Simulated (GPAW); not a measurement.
# Reflection and absorption of BP

BP in the cubic space group F4̄3m, with a = 4.492 Å. The response was computed with LDA in GPAW, in the random-phase approximation with local fields, on a mesh of 18 × 18 × 18 k-points, with Lorentzian lines of 0.20 eV full width, widened afterwards by a Gaussian of 0.40 eV to dampen the ripples of the k-mesh. The curves follow from the dielectric function.

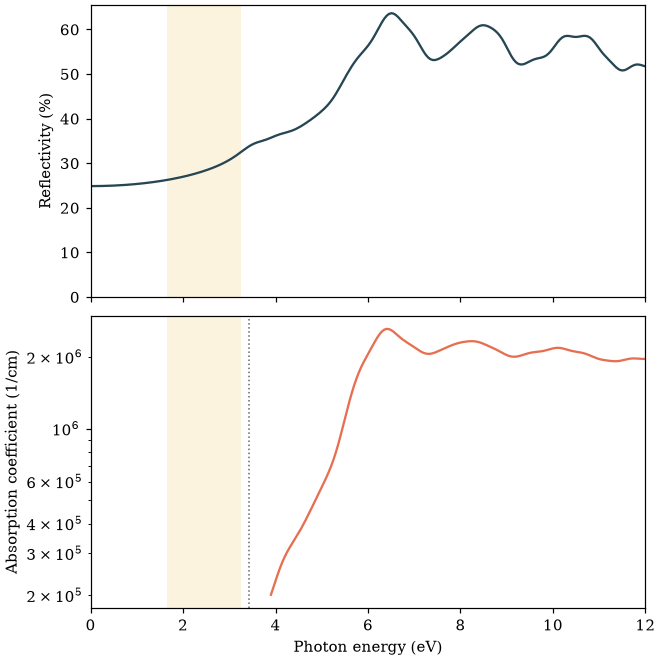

At normal incidence a surface in air reflects 27.0 % of light of 2.0 eV. The dotted line marks the smallest vertical gap on the mesh, 3.43 eV. The absorption curve is drawn from 3.9 eV on, since nearer the gap the width of the lines shapes it. At 4.5 eV the coefficient is 370000 per cm, so the intensity falls to 1/e within 27.4 nm. Visible light is shaded.

Weak waves in the curves can still stem from the k-mesh. Excitons are missing, so measured absorption is stronger near its onset. The smallest gap of all, 1.17 eV on the mesh, is indirect; the weak absorption that sets in there needs phonons and is missing here. LDA as a rule gives too small gaps, so direct absorption probably starts at a higher energy in the real crystal.

Wall times in the study that this comes from, which may hold more runs than are used here (GPAW, LDA, BP, 2 atoms, cutoff 450 eV), all on 1 thread of AMD EPYC 9B45 (Zen 5), shared host:

| run | k-mesh | local-field cutoff | wall time |
| --- | --- | --- | --- |
| SCF | 9×9×9 | – | 1.7 s |
| states at fixed density | 18×18×18 | – | 11 s |
| dielectric function | 18×18×18 | 60 eV | 2.5 s |

Each time is that of one step. Some steps read the files of earlier runs, which need not all be listed here.
